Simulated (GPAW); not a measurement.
# PbS: what the fields show

```
Pb S
1.0
     4.08970    0.00000    0.00000
    -2.04485    3.54178    0.00000
     0.00000    0.00000    3.78817
Pb S
1 1
Direct
  0.00000 0.00000 0.00000
  0.66667 0.33333 0.50000
```

Space group P-6m2; a structure from a database of computed crystals, not necessarily the ambient phase.

These are results of Kohn-Sham DFT of a periodic cell, PBE, GPAW PAW data sets (gpaw-data 1.2.1), newer versions in GPAW 26.7.0, not measurements.

Core electrons are frozen (PAW), and the valence fields are smoothed inside the atomic spheres.

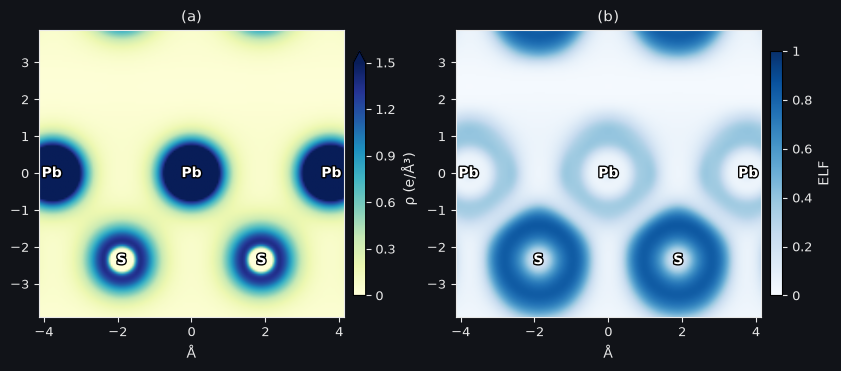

Figure 1. (a) valence electron density; (b) ELF on the (110) plane of the conventional cell.

Question: What does the map show?

Answer: The section cuts through Pb and S sites. Pb–S (3.03 Å): the density is about 0.2 e/Å³ at the midpoint; the ELF peaks at about 0.85 in the valence shell of S, 0.9 Å from its nucleus, and drops to about 0.20 between the two atoms. Between the atoms the lowest density in this plane is 0.02 e/Å³.

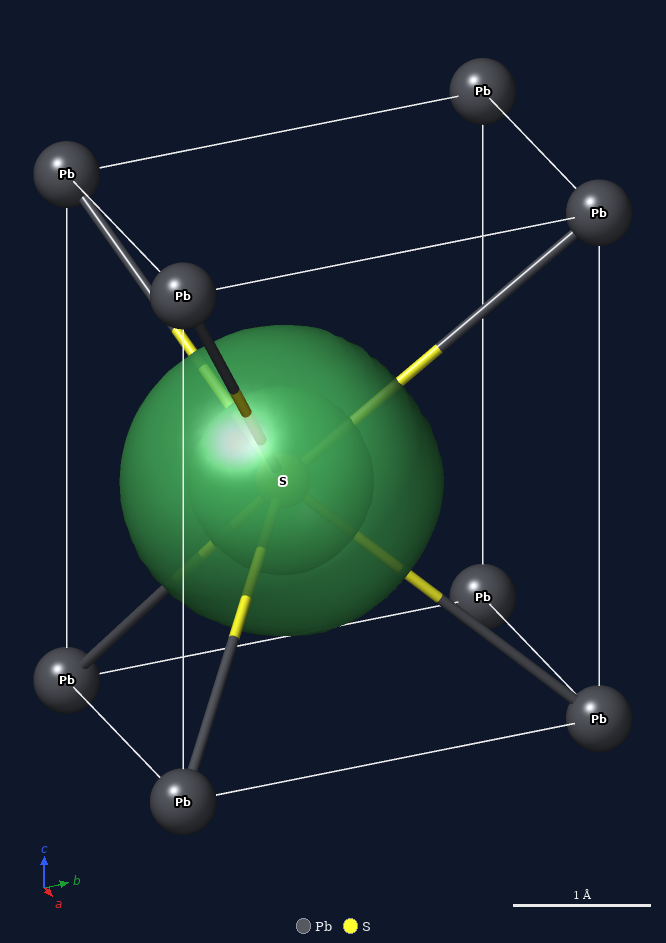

Figure 2. Isosurface of the electron localisation function at 0.75 (green), seen slightly off an axis. Core shells and regions of very low density are left out. Sticks mark near contacts.

Question: Describe the localisation domains.

Answer: The ELF exceeds this value in one region wrapped around S (its valence shell), counted in one cell of 2 atoms. Regions shared between cells count once.

Time and hardware: a run of the GPAW calculation behind this (2 atoms in its input) took 8.7 s (wall time) on one thread of Arm Neoverse V1. The host was shared with other jobs.
